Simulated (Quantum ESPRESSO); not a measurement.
# Band-structure run, with input and output: MnCd4 (part 1 of 2)

The run: band-structure run of MnCd4 (I4/m, 5 atoms in the cell). Method and program: Kohn-Sham DFT of a periodic cell, RPBE, DFT+U, JTH 2.0 PBE, spin-polarised (Quantum ESPRESSO 7.5).

The structure was made by swapping elements on the sites of another compound; it need not be a known phase.

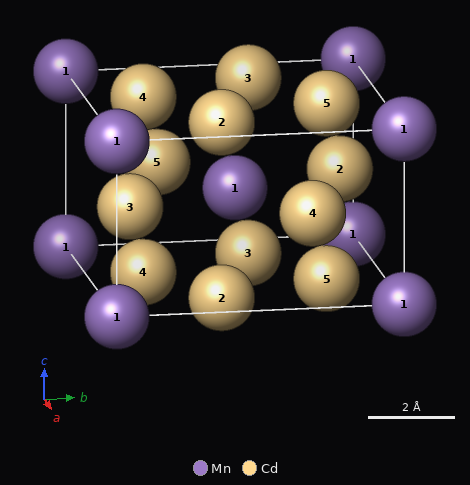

Figure 1. The structure as given in the input (spheres-only view of the cell 2 times as large as that of the calculation, set on its symmetry axes, seen slightly off an axis; atoms are numbered from 1 in the order of the input). An atom can appear more than once, as a periodic image.

### The input
```
&CONTROL
  calculation = 'scf'
  prefix = 'pwscf'
  outdir = './tmp'
  pseudo_dir = './pseudo'
  tprnfor = .true.
  tstress = .true.
  disk_io = 'low'
/
&SYSTEM
  ibrav = 0
  nat = 5
  ntyp = 2
  ecutwfc = 36
  ecutrho = 216
  nbnd = 45
  input_dft = 'rpbe'
  occupations = 'smearing'
  smearing = 'fd'
  degauss = 0.00734986
  nspin = 2
  starting_magnetization(1) = 0.2667
  starting_magnetization(2) = 0
/
&ELECTRONS
  conv_thr = 1d-09
  electron_maxstep = 120
  mixing_beta = 0.3
/
ATOMIC_SPECIES
Mn    54.9380 Mn.GGA_PBE-JTH.UPF
Cd   112.4140 Cd.GGA_PBE-JTH.UPF
CELL_PARAMETERS angstrom
  -3.4072209200    3.4072209200    2.1107122400
   3.4072209200   -3.4072209200    2.1107122400
   3.4072209200    3.4072209200   -2.1107122400
ATOMIC_POSITIONS angstrom
Mn     0.0000000000    0.0000000000    0.0000000000
Cd     2.0514315309    0.6803665822    2.1107122189
Cd     1.3557893891    2.7268543378    0.0000000211
Cd    -0.6803665482    2.0514314968    2.1107122400
Cd     4.0875874682    1.3557894232    0.0000000000
K_POINTS automatic
4 4 4 0 0 0
HUBBARD {ortho-atomic}
U Mn-3d 2.0
```

### File bands.in
```
&CONTROL
  calculation = 'bands'
  prefix = 'pwscf'
  outdir = './tmp'
  pseudo_dir = './pseudo'
  disk_io = 'low'
  verbosity = 'high'
/
&SYSTEM
  ibrav = 0
  nat = 5
  ntyp = 2
  ecutwfc = 36
  ecutrho = 216
  nbnd = 45
  input_dft = 'rpbe'
  occupations = 'smearing'
  smearing = 'fd'
  degauss = 0.00734986
  nspin = 2
  starting_magnetization(1) = 0.2667
  starting_magnetization(2) = 0
/
&ELECTRONS
  conv_thr = 1d-08
  electron_maxstep = 120
  mixing_beta = 0.3
  diago_full_acc = .true.
/
ATOMIC_SPECIES
Mn    54.9380 Mn.GGA_PBE-JTH.UPF
Cd   112.4140 Cd.GGA_PBE-JTH.UPF
CELL_PARAMETERS angstrom
  -3.4072209200    3.4072209200    2.1107122400
   3.4072209200   -3.4072209200    2.1107122400
   3.4072209200    3.4072209200   -2.1107122400
ATOMIC_POSITIONS angstrom
Mn     0.0000000000    0.0000000000    0.0000000000
Cd     2.0514315309    0.6803665822    2.1107122189
Cd     1.3557893891    2.7268543378    0.0000000211
Cd    -0.6803665482    2.0514314968    2.1107122400
Cd     4.0875874682    1.3557894232    0.0000000000
K_POINTS crystal
60
 0.0000000000  0.0000000000  0.0000000000 1
 0.0000000000  0.0000000000  0.1000000000 1
 0.0000000000  0.0000000000  0.2000000000 1
 0.0000000000  0.0000000000  0.3000000000 1
 0.0000000000  0.0000000000  0.4000000000 1
 0.0000000000  0.0000000000  0.5000000000 1
-0.1000000000  0.1000000000  0.5000000000 1
-0.2000000000  0.2000000000  0.5000000000 1
-0.3000000000  0.3000000000  0.5000000000 1
-0.4000000000  0.4000000000  0.5000000000 1
-0.5000000000  0.5000000000  0.5000000000 1
-0.4375000000  0.4375000000  0.4375000000 1
-0.3750000000  0.3750000000  0.3750000000 1
-0.3125000000  0.3125000000  0.3125000000 1
-0.2500000000  0.2500000000  0.2500000000 1
-0.1875000000  0.1875000000  0.1875000000 1
-0.1250000000  0.1250000000  0.1250000000 1
-0.0625000000  0.0625000000  0.0625000000 1
 0.0000000000  0.0000000000  0.0000000000 1
 0.0345939506  0.0345939506 -0.0345939506 1
 0.0691879012  0.0691879012 -0.0691879012 1
 0.1037818519  0.1037818519 -0.1037818519 1
 0.1383758025  0.1383758025 -0.1383758025 1
 0.1729697531  0.1729697531 -0.1729697531 1
 0.2075637037  0.2075637037 -0.2075637037 1
 0.2421576543  0.2421576543 -0.2421576543 1
 0.2767516049  0.2767516049 -0.2767516049 1
 0.3113455556  0.3113455556 -0.3113455556 1
 0.3459395062  0.3459395062 -0.3459395062 1
 0.3322338624  0.3322338624 -0.2608052910 1
 0.3185282187  0.3185282187 -0.1756710758 1
 0.3048225750  0.3048225750 -0.0905368607 1
 0.2911169312  0.2911169312 -0.0054026455 1
 0.2774112875  0.2774112875  0.0797315697 1
 0.2637056437  0.2637056437  0.1648657848 1
 0.2500000000  0.2500000000  0.2500000000 1
 0.1875000000  0.3125000000  0.1875000000 1
 0.1250000000  0.3750000000  0.1250000000 1
 0.0625000000  0.4375000000  0.0625000000 1
 0.0000000000  0.5000000000  0.0000000000 1
-0.0576565844  0.5256767490  0.0576565844 1
-0.1153131687  0.5513534979  0.1153131687 1
-0.1729697531  0.5770302469  0.1729697531 1
-0.2306263374  0.6027069959  0.2306263374 1
-0.2882829218  0.6283837449  0.2882829218 1
-0.3459395062  0.6540604938  0.3459395062 1
-0.3767516049  0.6232483951  0.3767516049 1
-0.4075637037  0.5924362963  0.4075637037 1
-0.4383758025  0.5616241975  0.4383758025 1
-0.4691879012  0.5308120988  0.4691879012 1
-0.5000000000  0.5000000000  0.5000000000 1
 0.0000000000  0.0000000000  0.5000000000 1
 0.0312500000  0.0312500000  0.4687500000 1
 0.0625000000  0.0625000000  0.4375000000 1
 0.0937500000  0.0937500000  0.4062500000 1
 0.1250000000  0.1250000000  0.3750000000 1
 0.1562500000  0.1562500000  0.3437500000 1
 0.1875000000  0.1875000000  0.3125000000 1
 0.2187500000  0.2187500000  0.2812500000 1
 0.2500000000  0.2500000000  0.2500000000 1
HUBBARD {ortho-atomic}
U Mn-3d 2.0
```

Machine: 1 thread of Intel Xeon (Sapphire Rapids), 16 GiB of memory available, shared host.

Command:
```bash
OMP_NUM_THREADS=1 pw.x -in pw.in > pw.out
OMP_NUM_THREADS=1 pw.x -in bands.in > bands.out
```

### Log
```
This program is part of the open-source Quantum ESPRESSO suite
     for quantum simulation of materials; please cite
         "P. Giannozzi et al., J. Phys.:Condens. Matter 21 395502 (2009);
         "P. Giannozzi et al., J. Phys.:Condens. Matter 29 465901 (2017);
         "P. Giannozzi et al., J. Chem. Phys. 152 154105 (2020);
          URL
     in publications or presentations arising from this work. More details at

     file Mn.GGA_PBE-JTH.UPF: wavefunction(s)  3S 4S 0P 3D 0D renormalized
     file Cd.GGA_PBE-JTH.UPF: wavefunction(s)  0S 5P 0P 4D 0D renormalized

     IMPORTANT: XC functional enforced from input :
     Exchange-correlation= RPBE
                           (   1   4  44   4   0   0   0)
     Any further DFT definition will be discarded
     Please, verify this is what you really want

     Message from routine setup:
     using ibrav=0 with symmetry is DISCOURAGED, use correct ibrav instead

     G-vector sticks info
     --------------------
     sticks:   dense  smooth     PW     G-vecs:    dense   smooth      PW
     Sum        1253     825    281                35443    19243    3893

     Using Slab Decomposition

     bravais-lattice index     =            0
     lattice parameter (alat)  =       9.9410  a.u.
     unit-cell volume          =     661.4335 (a.u.)^3
     number of atoms/cell      =            5
     number of atomic types    =            2
     number of electrons       =        63.00
     number of Kohn-Sham states=           45
     kinetic-energy cutoff     =      36.0000  Ry
     charge density cutoff     =     216.0000  Ry
     scf convergence threshold =      1.0E-09
     mixing beta               =       0.3000
     number of iterations used =            8  plain     mixing
     Exchange-correlation= RPBE
                           (   1   4  44   4   0   0   0)
     Hubbard projectors: ortho-atomic
     Hubbard parameters of DFT+U (Dudarev formulation) in eV:
     U(Mn-3d) =  2.0000

     Internal variables: lda_plus_u =T, lda_plus_u_kind = 0

     Internal variables: orbital_resolved =F, hub_pot_fix =F, apply_U = F

     celldm(1)=   9.941004  celldm(2)=   0.000000  celldm(3)=   0.000000
     celldm(4)=   0.000000  celldm(5)=   0.000000  celldm(6)=   0.000000

     crystal axes: (cart. coord. in units of alat)
               a(1) = (  -0.647693   0.647693   0.401234 )
               a(2) = (   0.647693  -0.647693   0.401234 )
               a(3) = (   0.647693   0.647693  -0.401234 )

     reciprocal axes: (cart. coord. in units 2 pi/alat)
               b(1) = (  0.000000  0.771971  1.246156 )
               b(2) = (  0.771971  0.000000  1.246156 )
               b(3) = (  0.771971  0.771971  0.000000 )

     PseudoPot. # 1 for Mn read from file:
     Mn.GGA_PBE-JTH.UPF
     Pseudo is Projector augmented-wave + core cor, Zval = 15.0
     Generated using ATOMPAW code
     Shape of augmentation charge: SINC**2
     Using radial grid of 1035 points,  6 beta functions with:
                l(1) =   0
                l(2) =   0
                l(3) =   1
                l(4) =   1
                l(5) =   2
                l(6) =   2
     Q(r) pseudized with 0 coefficients

     PseudoPot. # 2 for Cd read from file:
     Cd.GGA_PBE-JTH.UPF
     Pseudo is Projector augmented-wave + core cor, Zval = 12.0
     Generated using ATOMPAW code
     Shape of augmentation charge: BESSEL
     Using radial grid of 1087 points,  6 beta functions with:
                l(1) =   0
                l(2) =   0
                l(3) =   1
                l(4) =   1
                l(5) =   2
                l(6) =   2
     Q(r) pseudized with 0 coefficients

     atomic species   valence    mass     pseudopotential
     Mn               15.00    54.93800     Mn( 1.00)
     Cd               12.00   112.41400     Cd( 1.00)

     Starting magnetic structure
     atomic species   magnetization
     Mn              0.267
     Cd              0.000

      8 Sym. Ops., with inversion, found

   Cartesian axes

     site n.     atom                  positions (alat units)
         1        Mn     tau(   1) = (   0.0000000   0.0000000   0.0000000  )
         2        Cd     tau(   2) = (   0.3899650   0.1293337   0.4012339  )
         3        Cd     tau(   3) = (   0.2577276   0.5183589   0.0000000  )
         4        Cd     tau(   4) = (  -0.1293337   0.3899650   0.4012339  )
         5        Cd     tau(   5) = (   0.7770262   0.2577276   0.0000000  )

     number of k points=    14  Fermi-Dirac smearing, width (Ry)=  0.0073
                       cart. coord. in units 2pi/alat
        k(    1) = (   0.0000000   0.0000000   0.0000000), wk =   0.0156250
        k(    2) = (   0.1929928   0.1929928   0.0000000), wk =   0.0625000
        k(    3) = (  -0.3859856  -0.3859856   0.0000000), wk =   0.0312500
        k(    4) = (   0.1929928   0.0000000   0.3115390), wk =   0.1250000
        k(    5) = (   0.3859856   0.1929928   0.3115390), wk =   0.1250000
        k(    6) = (  -0.3859856  -0.0000000  -0.6230779), wk =   0.0625000
        k(    7) = (  -0.1929928   0.1929928  -0.6230779), wk =   0.1250000
        k(    8) = (   0.3859856   0.3859856   0.6230779), wk =   0.0312500
        k(    9) = (   0.0000000   0.0000000   0.6230779), wk =   0.0312500
        k(   10) = (  -0.7719712  -0.1929928  -0.3115390), wk =   0.1250000
        k(   11) = (   0.0000000   0.3859856   0.0000000), wk =   0.0625000
        k(   12) = (  -0.5789784  -0.1929928   0.0000000), wk =   0.0625000
        k(   13) = (  -0.7719712  -0.7719712  -1.2461558), wk =   0.0156250
        k(   14) = (   0.1929928   0.3859856  -0.3115390), wk =   0.1250000

     Dense  grid:    35443 G-vectors     FFT dimensions: (  48,  48,  48)

     Smooth grid:    19243 G-vectors     FFT dimensions: (  40,  40,  40)

     Generating pointlists ...
     new r_m :   0.2369 (alat units)  2.3549 (a.u.) for type    1
     new r_m :   0.2360 (alat units)  2.3460 (a.u.) for type    2

     Initial potential from superposition of free atoms

     starting charge      62.9981, renormalised to      63.0000

     STARTING HUBBARD OCCUPATIONS:

     =================== HUBBARD OCCUPATIONS ===================
     ------------------------ ATOM    1 ------------------------
     Tr[ns(  1)] (up, down, total) =   5.00000  1.00000  6.00000
     Atomic magnetic moment for atom   1 =   4.00000
     SPIN  1
     eigenvalues:
       1.000  1.000  1.000  1.000  1.000
     eigenvectors (columns):
       1.000  0.000  0.000  0.000  0.000
       0.000  1.000  0.000  0.000  0.000
       0.000  0.000  1.000  0.000  0.000
       0.000  0.000  0.000  1.000  0.000
       0.000  0.000  0.000  0.000  1.000
     occupation matrix ns (before diag.):
       1.000  0.000  0.000  0.000  0.000
       0.000  1.000  0.000  0.000  0.000
       0.000  0.000  1.000  0.000  0.000
       0.000  0.000  0.000  1.000  0.000
       0.000  0.000  0.000  0.000  1.000
     SPIN  2
     eigenvalues:
       0.200  0.200  0.200  0.200  0.200
     eigenvectors (columns):
       1.000  0.000  0.000  0.000  0.000
       0.000  1.000  0.000  0.000  0.000
       0.000  0.000  1.000  0.000  0.000
       0.000  0.000  0.000  1.000  0.000
       0.000  0.000  0.000  0.000  1.000
     occupation matrix ns (before diag.):
       0.200  0.000  0.000  0.000  0.000
       0.000  0.200  0.000  0.000  0.000
       0.000  0.000  0.200  0.000  0.000
       0.000  0.000  0.000  0.200  0.000
       0.000  0.000  0.000  0.000  0.200

     Number of occupied Hubbard levels =    6.0000

     Atomic wfc used for Hubbard projectors are orthogonalized

     Starting wfcs are   90 randomized atomic wfcs

     Self-consistent Calculation

     iteration #  1     ecut=    36.00 Ry     beta= 0.30
     Davidson diagonalization with overlap
     ethr =  1.00E-02,  avg # of iterations =  5.3

     =================== HUBBARD OCCUPATIONS ===================
     ------------------------ ATOM    1 ------------------------
     Tr[ns(  1)] (up, down, total) =   4.73000  0.42559  5.15559
     Atomic magnetic moment for atom   1 =   4.30441
     SPIN  1
     eigenvalues:
       0.929  0.929  0.941  0.965  0.967
     eigenvectors (columns):
      -0.000  0.000 -0.000 -0.000 -1.000
      -0.797 -0.604  0.000  0.000  0.000
      -0.604  0.797  0.000  0.000  0.000
       0.000 -0.000  0.564  0.826 -0.000
      -0.000  0.000 -0.826  0.564 -0.000
     occupation matrix ns (before diag.):
       0.967 -0.000 -0.000  0.000  0.000
      -0.000  0.929 -0.000  0.000  0.000
      -0.000 -0.000  0.929  0.000  0.000
       0.000  0.000  0.000  0.957  0.011
       0.000  0.000  0.000  0.011  0.949
     SPIN  2
     eigenvalues:
       0.048  0.060  0.100  0.100  0.117
     eigenvectors (columns):
      -0.000 -1.000 -0.000  0.000 -0.000
      -0.000 -0.000  0.786 -0.618 -0.000
      -0.000 -0.000  0.618  0.786 -0.000
       0.618 -0.000 -0.000 -0.000 -0.786
       0.786 -0.000  0.000 -0.000  0.618
     occupation matrix ns (before diag.):
       0.060 -0.000 -0.000  0.000  0.000
      -0.000  0.100 -0.000  0.000  0.000
      -0.000 -0.000  0.100  0.000 -0.000
       0.000  0.000  0.000  0.091 -0.033
       0.000  0.000 -0.000 -0.033  0.075

     Number of occupied Hubbard levels =    5.1556

     Threshold (ethr) on eigenvalues was too large:
     Diagonalizing with lowered threshold

     Davidson diagonalization with overlap
     ethr =  4.98E-04,  avg # of iterations =  2.0

     total energy              =   -1816.58126932 Ry
     estimated scf accuracy    <       0.31838665 Ry

     total magnetization       =     4.31 Bohr mag/cell
     absolute magnetization    =     4.58 Bohr mag/cell

     iteration #  2     ecut=    36.00 Ry     beta= 0.30
     Davidson diagonalization with overlap
     ethr =  5.05E-04,  avg # of iterations =  2.1

     total energy              =   -1816.61783755 Ry
     estimated scf accuracy    <       0.27003649 Ry

     total magnetization       =     3.59 Bohr mag/cell
     absolute magnetization    =     4.09 Bohr mag/cell

     iteration #  3     ecut=    36.00 Ry     beta= 0.30
     Davidson diagonalization with overlap
     ethr =  4.29E-04,  avg # of iterations =  1.4

     total energy              =   -1816.67254719 Ry
     estimated scf accuracy    <       0.03460485 Ry

     total magnetization       =     4.24 Bohr mag/cell
     absolute magnetization    =     4.63 Bohr mag/cell

     iteration #  4     ecut=    36.00 Ry     beta= 0.30
     Davidson diagonalization with overlap
     ethr =  5.49E-05,  avg # of iterations =  4.0

     total energy              =   -1816.68078778 Ry
     estimated scf accuracy    <       0.00295433 Ry

     total magnetization       =     4.14 Bohr mag/cell
     absolute magnetization    =     4.61 Bohr mag/cell

     iteration #  5     ecut=    36.00 Ry     beta= 0.30
     Davidson diagonalization with overlap
     c_bands:  1 eigenvalues not converged
     c_bands:  2 eigenvalues not converged
     c_bands:  5 eigenvalues not converged
     c_bands:  4 eigenvalues not converged
     c_bands:  3 eigenvalues not converged
     c_bands:  5 eigenvalues not converged
     c_bands:  4 eigenvalues not converged
     c_bands:  2 eigenvalues not converged
     c_bands:  4 eigenvalues not converged
     c_bands:  3 eigenvalues not converged
     c_bands:  1 eigenvalues not converged
     c_bands:  2 eigenvalues not converged
     c_bands:  1 eigenvalues not converged
     c_bands:  3 eigenvalues not converged
     c_bands:  4 eigenvalues not converged
     c_bands:  4 eigenvalues not converged
     c_bands:  3 eigenvalues not converged
     c_bands:  2 eigenvalues not converged
     c_bands:  1 eigenvalues not converged
     c_bands:  4 eigenvalues not converged
     c_bands:  2 eigenvalues not converged
     c_bands:  1 eigenvalues not converged
     ethr =  4.69E-06,  avg # of iterations = 19.9

     total energy              =   -1816.68512469 Ry
     estimated scf accuracy    <       0.00016546 Ry

     total magnetization       =     4.12 Bohr mag/cell
     absolute magnetization    =     4.66 Bohr mag/cell

     iteration #  6     ecut=    36.00 Ry     beta= 0.30
     Davidson diagonalization with overlap
     c_bands:  1 eigenvalues not converged
     c_bands:  2 eigenvalues not converged
     c_bands:  3 eigenvalues not converged
     c_bands:  4 eigenvalues not converged
     c_bands:  2 eigenvalues not converged
     c_bands:  2 eigenvalues not converged
     c_bands:  1 eigenvalues not converged
     c_bands:  1 eigenvalues not converged
     c_bands:  1 eigenvalues not converged
     c_bands:  3 eigenvalues not converged
     c_bands:  4 eigenvalues not converged
     c_bands:  3 eigenvalues not converged
     c_bands:  3 eigenvalues not converged
     ethr =  2.63E-07,  avg # of iterations = 16.3

     total energy              =   -1816.68543114 Ry
     estimated scf accuracy    <       0.00007605 Ry

     total magnetization       =     4.13 Bohr mag/cell
     absolute magnetization    =     4.68 Bohr mag/cell

     iteration #  7     ecut=    36.00 Ry     beta= 0.30
     Davidson diagonalization with overlap
     c_bands:  1 eigenvalues not converged
     c_bands:  1 eigenvalues not converged
     c_bands:  2 eigenvalues not converged
     ethr =  1.21E-07,  avg # of iterations =  9.2

     total energy              =   -1816.68547584 Ry
     estimated scf accuracy    <       0.00004593 Ry

     total magnetization       =     4.11 Bohr mag/cell
     absolute magnetization    =     4.69 Bohr mag/cell

     iteration #  8     ecut=    36.00 Ry     beta= 0.30
     Davidson diagonalization with overlap
     c_bands:  2 eigenvalues not converged
     ethr =  7.29E-08,  avg # of iterations =  3.2

     total energy              =   -1816.68548664 Ry
     estimated scf accuracy    <       0.00000161 Ry

     total magnetization       =     4.12 Bohr mag/cell
     absolute magnetization    =     4.70 Bohr mag/cell

     iteration #  9     ecut=    36.00 Ry     beta= 0.30
     Davidson diagonalization with overlap
     ethr =  2.55E-09,  avg # of iterations =  7.7

     total energy              =   -1816.68548941 Ry
     estimated scf accuracy    <       0.00000268 Ry

     total magnetization       =     4.12 Bohr mag/cell
     absolute magnetization    =     4.70 Bohr mag/cell

     iteration # 10     ecut=    36.00 Ry     beta= 0.30
     Davidson diagonalization with overlap
     ethr =  2.55E-09,  avg # of iterations =  2.5

     total energy              =   -1816.68549028 Ry
     estimated scf accuracy    <       0.00000042 Ry

     total magnetization       =     4.11 Bohr mag/cell
     absolute magnetization    =     4.70 Bohr mag/cell

     iteration # 11     ecut=    36.00 Ry     beta= 0.30
     Davidson diagonalization with overlap
     ethr =  6.73E-10,  avg # of iterations =  5.0

     total energy              =   -1816.68549064 Ry
     estimated scf accuracy    <       0.00000022 Ry

     total magnetization       =     4.11 Bohr mag/cell
     absolute magnetization    =     4.70 Bohr mag/cell

     iteration # 12     ecut=    36.00 Ry     beta= 0.30
     Davidson diagonalization with overlap
     ethr =  3.49E-10,  avg # of iterations =  2.2

     total energy              =   -1816.68549076 Ry
     estimated scf accuracy    <       0.00000005 Ry

     total magnetization       =     4.11 Bohr mag/cell
     absolute magnetization    =     4.70 Bohr mag/cell
```

Time and hardware: the RPBE+U band structure behind this (5 atoms in its input) took 12 min on one thread of Intel Xeon Platinum 8488C (Sapphire Rapids). The machine was shared, so the time is rough.
